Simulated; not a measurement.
# CH3AlS2: geometry relaxation

CH3AlS2, computed with RKS PBE0-D4/def2-TZVP.

Figures and captions count atoms from 1; the log counts them from 0 in places.

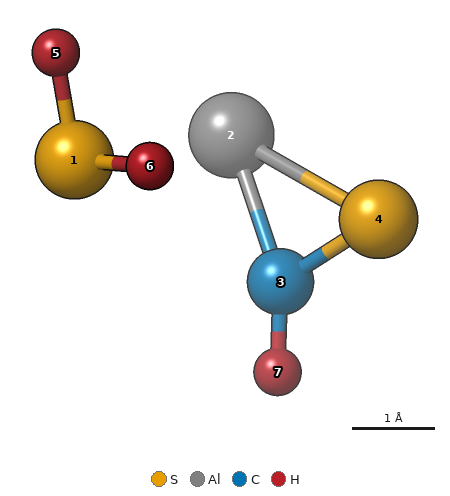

The structure as given in the input (ball-and-stick view, seen at a tilt; atoms are numbered from 1 in the order of the input). Sticks mark near contacts. Bond lengths as drawn: Al–C 2.05 Å, Al–S 2.63 Å, C–H 1.11 Å, C–S 1.66 Å and H–S 1.36 Å.

**Input**
```yaml
crystal:
  periodic: [false, false, false]
  atoms:
    - {symbol: S, position_ang: [-2.521216, -0.133159, 0.070641]}
    - {symbol: Al, position_ang: [-0.045017, -0.257198, -1.435026]}
    - {symbol: C, position_ang: [0.715106, -0.296484, 0.469534]}
    - {symbol: S, position_ang: [1.044959, 1.328530, 0.354321]}
    - {symbol: H, position_ang: [-3.274851, 0.540031, -0.844973]}
    - {symbol: H, position_ang: [-2.199583, 1.017429, 0.728022]}
    - {symbol: H, position_ang: [1.053849, -0.843370, 1.378361]}
basis:
  gaussian: {orbitals: def2-TZVP}
hamiltonian: {xc: pbe0, dispersion: d4}
relax: {f_tol: 0.005, max_steps: 200}
```

Launch command:
```bash
dft run in.yaml --threads 2 --pin off --events-out ev --progress --plain --max-ram 4352MiB
```

**The program's output**
```
Functional definition: PBE0
  name "PBE0"
  cite "Adamo & Barone, J. Chem. Phys. 110, 6158 (1999) doi:10.1063/1.478522"
  cite "Perdew, Burke & Ernzerhof, Phys. Rev. Lett. 77, 3865 (1996) doi:10.1103/PhysRevLett.77.3865"
  parent pbe
  parameter a = 0.25
  parameter kappa = 0.804
  parameter beta = 0.06672455060314922
  exchange = (1 - a)*pbe_x(kappa = kappa, mu = beta*pi^2/3) + a*exact_x
  correlation = pbe_c(beta = beta)
1133 factors; their error is unknown
mean field evaluation 1: about -29335.6258 eV, gradient 4.6e1 eV
mean field evaluation 2: about -29322.8136 eV, gradient 7.6e1 eV
mean field evaluation 4: about -29341.0973 eV, gradient 6.9e0 eV
mean field evaluation 8: about -29341.2446 eV, gradient 9.9e-2 eV
mean field evaluation 16: about -29341.3004 eV, gradient 3.3e-4 eV
mean field -29341.30042687 eV, -1078.2729024398 hartree, gradient 4.6e-5 eV, S^2 0.000000; 0 other end points of the search recorded, 0 dependent functions left out
the calculation of the forces begins
reference -29341.30045502 eV, -1078.2729034742 hartree; 27, 27 occupied and 133, 133 virtual orbitals, 1133 factors
relax step   1: F+E_penalty+E_count = -29341.48033411 eV  Δ(F+E_penalty+E_count) = +0.000e0 eV  max|allowed force component| = 1.026e0 eV/Å  Δτ_max = 0.0000 Å  (29 SCF iters, accepted)
these checks for a lower state are left out or cut short: starts, cluster_reference, orbital_swaps, neighbouring_geometries, increment
1133 factors; their error is unknown
mean field -29341.32157466 eV, -1078.2736796065 hartree, gradient 2.1e-5 eV, S^2 0.000000; 0 other end points of the search recorded, 0 dependent functions left out
[... from here on the field's lines of each further geometry are left out, up to the last ...]
relax step   2: F+E_penalty+E_count = -29341.50106291 eV  Δ(F+E_penalty+E_count) = -2.073e-2 eV  max|allowed force component| = 6.227e-1 eV/Å  Δτ_max = 0.0605 Å  (34 SCF iters, accepted)
relax step   3: F+E_penalty+E_count = -29341.51289450 eV  Δ(F+E_penalty+E_count) = -1.183e-2 eV  max|allowed force component| = 5.240e-1 eV/Å  Δτ_max = 0.1126 Å  (32 SCF iters, accepted)
relax step   4: F+E_penalty+E_count = -29341.52080735 eV  Δ(F+E_penalty+E_count) = -7.913e-3 eV  max|allowed force component| = 1.862e-1 eV/Å  Δτ_max = 0.0484 Å  (33 SCF iters, accepted)
relax step   5: F+E_penalty+E_count = -29341.52356046 eV  Δ(F+E_penalty+E_count) = -2.753e-3 eV  max|allowed force component| = 9.887e-2 eV/Å  Δτ_max = 0.0113 Å  (35 SCF iters, accepted)
relax step   6: F+E_penalty+E_count = -29341.52400876 eV  Δ(F+E_penalty+E_count) = -4.483e-4 eV  max|allowed force component| = 3.442e-2 eV/Å  Δτ_max = 0.0295 Å  (35 SCF iters, accepted)
relax step   7: F+E_penalty+E_count = -29341.52420961 eV  Δ(F+E_penalty+E_count) = -2.009e-4 eV  max|allowed force component| = 2.298e-2 eV/Å  Δτ_max = 0.0094 Å  (34 SCF iters, accepted)
relax step   8: F+E_penalty+E_count = -29341.52450987 eV  Δ(F+E_penalty+E_count) = -3.003e-4 eV  max|allowed force component| = 1.543e-2 eV/Å  Δτ_max = 0.0321 Å  (32 SCF iters, accepted)
relax step   9: F+E_penalty+E_count = -29341.52457761 eV  Δ(F+E_penalty+E_count) = -6.774e-5 eV  max|allowed force component| = 3.585e-2 eV/Å  Δτ_max = 0.0330 Å  (33 SCF iters, accepted)
relax step  10: F+E_penalty+E_count = -29341.52457306 eV  Δ(F+E_penalty+E_count) = +4.558e-6 eV  max|allowed force component| = 3.030e-2 eV/Å  Δτ_max = 0.0129 Å  (33 SCF iters, rejected (line search))
relax step  11: F+E_penalty+E_count = -29341.52466192 eV  Δ(F+E_penalty+E_count) = -8.431e-5 eV  max|allowed force component| = 2.050e-2 eV/Å  Δτ_max = 0.0064 Å  (34 SCF iters, accepted)
relax step  12: F+E_penalty+E_count = -29341.52473742 eV  Δ(F+E_penalty+E_count) = -7.550e-5 eV  max|allowed force component| = 2.115e-2 eV/Å  Δτ_max = 0.0247 Å  (33 SCF iters, accepted)
relax step  13: F+E_penalty+E_count = -29341.52476484 eV  Δ(F+E_penalty+E_count) = -2.742e-5 eV  max|allowed force component| = 3.006e-2 eV/Å  Δτ_max = 0.0347 Å  (34 SCF iters, accepted)
relax step  14: F+E_penalty+E_count = -29341.52481920 eV  Δ(F+E_penalty+E_count) = -5.436e-5 eV  max|allowed force component| = 2.642e-2 eV/Å  Δτ_max = 0.0056 Å  (34 SCF iters, accepted)
relax step  15: F+E_penalty+E_count = -29341.52485763 eV  Δ(F+E_penalty+E_count) = -3.843e-5 eV  max|allowed force component| = 3.593e-3 eV/Å  Δτ_max = 0.0100 Å  (33 SCF iters, accepted)
relax step  16: F+E_penalty+E_count = -29341.52488559 eV  Δ(F+E_penalty+E_count) = -2.796e-5 eV  max|allowed force component| = 1.819e-2 eV/Å  Δτ_max = 0.0174 Å  (33 SCF iters, accepted)
relax step  17: F+E_penalty+E_count = -29341.52489864 eV  Δ(F+E_penalty+E_count) = -1.306e-5 eV  max|allowed force component| = 2.008e-2 eV/Å  Δτ_max = 0.0102 Å  (33 SCF iters, accepted)
relax step  18: F+E_penalty+E_count = -29341.52490379 eV  Δ(F+E_penalty+E_count) = -5.144e-6 eV  max|allowed force component| = 1.302e-2 eV/Å  Δτ_max = 0.0086 Å  (35 SCF iters, accepted)
relax step  19: F+E_penalty+E_count = -29341.52490368 eV  Δ(F+E_penalty+E_count) = +1.081e-7 eV  max|allowed force component| = 1.484e-2 eV/Å  Δτ_max = 0.0146 Å  (33 SCF iters, rejected (line search))
relax step  20: F+E_penalty+E_count = -29341.52491847 eV  Δ(F+E_penalty+E_count) = -1.468e-5 eV  max|allowed force component| = 4.548e-3 eV/Å  Δτ_max = 0.0072 Å  (34 SCF iters, accepted)
relax step  21: F+E_penalty+E_count = -29341.52488978 eV  Δ(F+E_penalty+E_count) = +2.869e-5 eV  max|allowed force component| = 1.015e-2 eV/Å  Δτ_max = 0.0126 Å  (33 SCF iters, rejected (line search))
relax step  22: F+E_penalty+E_count = -29341.52492263 eV  Δ(F+E_penalty+E_count) = -4.157e-6 eV  max|allowed force component| = 2.614e-3 eV/Å  Δτ_max = 0.0061 Å  (34 SCF iters, accepted)
the calculation of the forces begins
reference -29341.34703906 eV, -1078.2746154063 hartree; 27, 27 occupied and 133, 133 virtual orbitals, 1133 factors
relax step  23: F+E_penalty+E_count = -29341.52492301 eV  Δ(F+E_penalty+E_count) = -3.858e-7 eV  max|allowed force component| = 2.477e-3 eV/Å  Δτ_max = 0.0101 Å  (33 SCF iters, accepted)
1133 factors; their error is unknown
mean field evaluation 192: about -29341.3470 eV, gradient 6.9e-5 eV
```

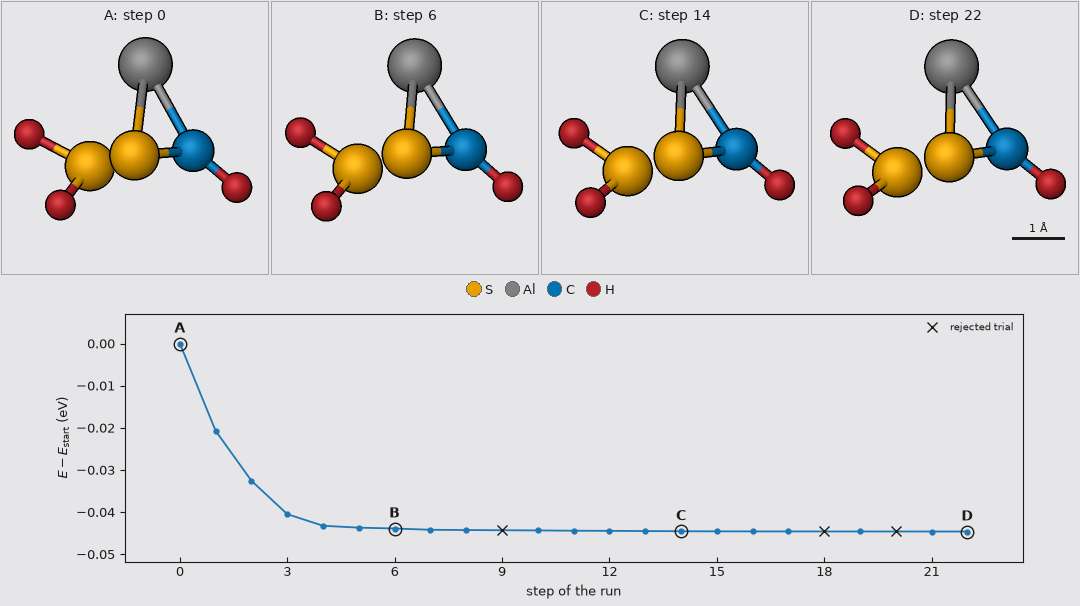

Frames of the relaxation (ball-and-stick view, seen at a tilt) above the curves, on which the letters mark them (the first geometry is step 0 here and step 1 in the log).

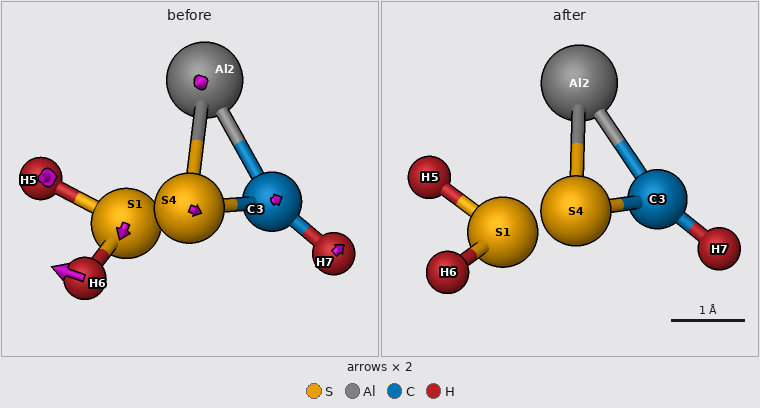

Before (left) and after (right) the relaxation, at one scale (ball-and-stick view, seen at a tilt). The pink arrows give the displacements, magnified 2 times. Over 22 geometry steps the energy falls by 0.045 eV. The largest force component goes from 1 to 0.0025 eV/Å. The line search rejected the trial steps at points 9, 18, 20 (counted from 0) and went back. The atom that moves furthest after the best rigid fit is H6 (0.25 Å). Largest moves by element: H 0.25 Å, Al 0.13 Å, S 0.13 Å, C 0.09 Å. Among the contacts that change: Al2–S4 2.628 → 2.539 Å, C3–S4 1.662 → 1.633 Å, S1–H5 1.364 → 1.342 Å, C3–H7 1.113 → 1.092 Å. Among the angles that change: Al2–C3–H7 151.7° → 154.4°, Al2–C3–S4 89.5° → 86.7°. (Atoms are counted from 1 in the order of the input.)

```
mean field -29341.34701064 eV, -1078.2746143617 hartree, gradient 2.5e-5 eV, S^2 0.000000; 1 other end points of the search recorded, 0 dependent functions left out
the calculation of the forces begins
reference -29341.34703906 eV, -1078.2746154063 hartree; 27, 27 occupied and 133, 133 virtual orbitals, 1133 factors
Total energy: -29341.52495144 eV, -1078.2811535654 hartree
Atom 0 at    -2.554879    -0.063089     0.175765 Å, force    -0.000343     0.000117     0.000200 eV/Å
Atom 1 at    -0.010858    -0.126994    -1.407389 Å, force    -0.001145     0.000892    -0.000377 eV/Å
Atom 2 at     0.786098    -0.344724     0.456577 Å, force     0.001900     0.000099     0.002477 eV/Å
Atom 3 at     1.083147     1.260994     0.415046 Å, force     0.000036    -0.000406    -0.000903 eV/Å
Atom 4 at    -3.326647     0.355434    -0.839421 Å, force     0.000411     0.000117     0.000060 eV/Å
Atom 5 at    -2.313458     1.190577     0.590960 Å, force     0.000091    -0.000774    -0.000651 eV/Å
Atom 6 at     1.109843    -0.916419     1.329341 Å, force    -0.000951    -0.000045    -0.000806 eV/Å
Dipole moment:    -0.364938     0.024989     0.300199 e Å
```

**Trajectory as extended XYZ (Å, eV, eV/Å), 14 of the 23 frames kept, from step=1 to step=23**
```
7
Properties=species:S:1:pos:R:3:forces:R:3 step=1 energy=-29341.48033
S    -2.5212   -0.1332    0.0706   -0.1938   0.7485  -0.1008
Al   -0.0450   -0.2572   -1.4350    0.0965   0.1218   0.2172
C     0.7151   -0.2965    0.4695    0.3661   0.5365   0.2916
S     1.0450    1.3285    0.3543   -0.2479  -1.0257  -0.0245
H    -3.2749    0.5400   -0.8450    0.2867  -0.2913   0.3358
H    -2.1996    1.0174    0.7280   -0.1120  -0.4580  -0.2364
H     1.0538   -0.8434    1.3784   -0.1955   0.3682  -0.4829
7
Properties=species:S:1:pos:R:3:forces:R:3 step=3 energy=-29341.51289
S    -2.5608   -0.1107    0.0747   -0.0162   0.0025   0.0191
Al   -0.0433   -0.2401   -1.4096    0.0306   0.0587   0.0093
C     0.7443   -0.3113    0.4684    0.3126  -0.0269   0.5240
S     1.0455    1.2983    0.3505   -0.0958  -0.2847  -0.0630
H    -3.2760    0.5357   -0.8609    0.0311  -0.0045   0.0216
H    -2.2464    1.0236    0.7215   -0.0196  -0.0006  -0.0168
H     1.1099   -0.8397    1.3764   -0.2427   0.2555  -0.4942
7
Properties=species:S:1:pos:R:3:forces:R:3 step=4 energy=-29341.52081
S    -2.5936   -0.1178    0.1096    0.0143   0.0804  -0.0372
Al   -0.0078   -0.2235   -1.4301    0.0108   0.0419   0.1258
C     0.7549   -0.3083    0.4652    0.1365  -0.0783   0.1175
S     1.0799    1.2887    0.3292   -0.0562  -0.0993  -0.0351
H    -3.2525    0.5247   -0.8700    0.0154  -0.0244   0.0488
H    -2.2849    1.0284    0.7418   -0.0193  -0.0490  -0.0336
H     1.0772   -0.8365    1.3751   -0.1015   0.1287  -0.1862
7
Properties=species:S:1:pos:R:3:forces:R:3 step=6 energy=-29341.52401
S    -2.5898   -0.1080    0.1050    0.0220  -0.0344   0.0150
Al   -0.0125   -0.2129   -1.4130    0.0115   0.0064   0.0072
C     0.7757   -0.3198    0.4661   -0.0209  -0.0301   0.0103
S     1.0720    1.2806    0.3345    0.0006   0.0039  -0.0031
H    -3.2712    0.5140   -0.8682   -0.0103   0.0110  -0.0197
H    -2.2960    1.0448    0.7250   -0.0014   0.0248   0.0110
H     1.0951   -0.8429    1.3715   -0.0015   0.0184  -0.0207
7
Properties=species:S:1:pos:R:3:forces:R:3 step=8 energy=-29341.52451
S    -2.5673   -0.1017    0.1166    0.0003  -0.0083   0.0009
Al   -0.0115   -0.1943   -1.4167    0.0050  -0.0023   0.0072
C     0.7688   -0.3245    0.4633   -0.0061   0.0024  -0.0154
S     1.0759    1.2754    0.3440    0.0024   0.0089   0.0001
H    -3.2767    0.4814   -0.8619   -0.0032   0.0006  -0.0022
H    -2.3002    1.0723    0.7100   -0.0001   0.0084   0.0022
H     1.0843   -0.8528    1.3656    0.0017  -0.0096   0.0073
7
Properties=species:S:1:pos:R:3:forces:R:3 step=9 energy=-29341.52458
S    -2.5603   -0.0946    0.1273   -0.0170   0.0343  -0.0147
Al   -0.0060   -0.1792   -1.4183    0.0012  -0.0021   0.0037
C     0.7724   -0.3300    0.4605    0.0022   0.0359   0.0019
S     1.0826    1.2713    0.3562   -0.0035  -0.0168  -0.0036
H    -3.2921    0.4540   -0.8567    0.0201  -0.0148   0.0260
H    -2.3072    1.0984    0.6909   -0.0041  -0.0203  -0.0125
H     1.0840   -0.8640    1.3609    0.0010  -0.0162  -0.0010
7
Properties=species:S:1:pos:R:3:forces:R:3 step=11 energy=-29341.52466
S    -2.5619   -0.0938    0.1298   -0.0079   0.0149  -0.0064
Al   -0.0079   -0.1771   -1.4161   -0.0017  -0.0018  -0.0048
C     0.7725   -0.3298    0.4607    0.0047   0.0205   0.0073
S     1.0826    1.2714    0.3590   -0.0020  -0.0074  -0.0017
H    -3.2924    0.4501   -0.8567    0.0091  -0.0071   0.0119
H    -2.3058    1.1017    0.6855   -0.0021  -0.0078  -0.0056
H     1.0860   -0.8668    1.3587   -0.0001  -0.0113  -0.0007
7
Properties=species:S:1:pos:R:3:forces:R:3 step=13 energy=-29341.52476
S    -2.5653   -0.0815    0.1499    0.0057   0.0257   0.0118
Al   -0.0119   -0.1547   -1.4068   -0.0083  -0.0011  -0.0301
C     0.7812   -0.3357    0.4600    0.0066  -0.0111   0.0269
S     1.0859    1.2673    0.3841    0.0009   0.0046   0.0055
H    -3.3105    0.4091   -0.8530    0.0051  -0.0016   0.0030
H    -2.3092    1.1420    0.6423   -0.0072  -0.0230  -0.0102
H     1.1029   -0.8908    1.3444   -0.0029   0.0065  -0.0069
7
Properties=species:S:1:pos:R:3:forces:R:3 step=15 energy=-29341.52486
S    -2.5563   -0.0786    0.1546   -0.0022   0.0018   0.0020
Al   -0.0117   -0.1475   -1.4109    0.0033  -0.0024   0.0002
C     0.7789   -0.3370    0.4590   -0.0006   0.0036  -0.0034
S     1.0876    1.2657    0.3883   -0.0015  -0.0007   0.0019
H    -3.3112    0.3969   -0.8479   -0.0020  -0.0020  -0.0030
H    -2.3103    1.1507    0.6346    0.0024   0.0012   0.0025
H     1.0963   -0.8943    1.3433    0.0007  -0.0016  -0.0003
7
Properties=species:S:1:pos:R:3:forces:R:3 step=16 energy=-29341.52489
S    -2.5562   -0.0743    0.1614   -0.0043   0.0182  -0.0010
Al   -0.0122   -0.1417   -1.4096    0.0027  -0.0014   0.0008
C     0.7812   -0.3391    0.4584   -0.0012  -0.0003  -0.0030
S     1.0860    1.2645    0.3960   -0.0003  -0.0014   0.0026
H    -3.3147    0.3846   -0.8467    0.0036  -0.0045   0.0057
H    -2.3116    1.1631    0.6225   -0.0011  -0.0131  -0.0039
H     1.1008   -0.9013    1.3389    0.0006   0.0025  -0.0012
7
Properties=species:S:1:pos:R:3:forces:R:3 step=18 energy=-29341.52490
S    -2.5570   -0.0695    0.1682   -0.0033   0.0130  -0.0034
Al   -0.0108   -0.1363   -1.4092    0.0024   0.0007   0.0024
C     0.7848   -0.3420    0.4572   -0.0077   0.0068  -0.0018
S     1.0816    1.2636    0.4053    0.0010  -0.0073   0.0000
H    -3.3206    0.3728   -0.8435    0.0054  -0.0035   0.0071
H    -2.3100    1.1751    0.6081   -0.0021  -0.0101  -0.0040
H     1.1054   -0.9079    1.3348    0.0042   0.0004  -0.0003
7
Properties=species:S:1:pos:R:3:forces:R:3 step=20 energy=-29341.52492
S    -2.5572   -0.0676    0.1700   -0.0011   0.0043  -0.0008
Al   -0.0116   -0.1332   -1.4077    0.0006   0.0000   0.0007
C     0.7849   -0.3427    0.4576   -0.0007   0.0045  -0.0035
S     1.0832    1.2627    0.4081   -0.0008  -0.0043   0.0007
H    -3.3230    0.3678   -0.8427    0.0026  -0.0013   0.0027
H    -2.3113    1.1794    0.6025   -0.0009  -0.0031  -0.0014
H     1.1082   -0.9105    1.3330    0.0002  -0.0002   0.0016
7
Properties=species:S:1:pos:R:3:forces:R:3 step=21 energy=-29341.52489 accepted=F
S    -2.5546   -0.0639    0.1777   -0.0014   0.0007  -0.0072
Al   -0.0115   -0.1281   -1.4089   -0.0031   0.0010   0.0080
C     0.7834   -0.3441    0.4563    0.0102   0.0003  -0.0036
S     1.0813    1.2615    0.4133   -0.0004  -0.0013  -0.0010
H    -3.3202    0.3565   -0.8415   -0.0015   0.0003   0.0046
H    -2.3127    1.1891    0.5947   -0.0002  -0.0013  -0.0020
H     1.1075   -0.9153    1.3292   -0.0036   0.0002   0.0011
7
Properties=species:S:1:pos:R:3:forces:R:3 step=23 energy=-29341.52492
S    -2.5549   -0.0631    0.1758   -0.0003   0.0001   0.0002
Al   -0.0109   -0.1270   -1.4074   -0.0011   0.0009  -0.0004
C     0.7861   -0.3447    0.4566    0.0019   0.0001   0.0025
S     1.0831    1.2610    0.4150    0.0000  -0.0004  -0.0009
H    -3.3266    0.3554   -0.8394    0.0004   0.0001   0.0001
H    -2.3135    1.1906    0.5910    0.0001  -0.0008  -0.0007
H     1.1098   -0.9164    1.3293   -0.0010   0.0000  -0.0008
```

**Key numbers**

| quantity | value |
| --- | --- |
| outcome | converged |
| total energy | −29341.5250 eV |
| mean-field energy | −29341.3470 eV |
| dispersion energy | −0.1779 eV |
| SCF solution under orbital rotations | stable |
| largest force (length of the vector) at the end | 0.003 eV/Å |
| dipole moment | 2.27 D |
| hardware | 2 threads of AMD EPYC, 23 GiB of memory available, shared host |
| wall time | 76 s (CPU time 2.4 min) |
| peak memory | 0.4 GiB |
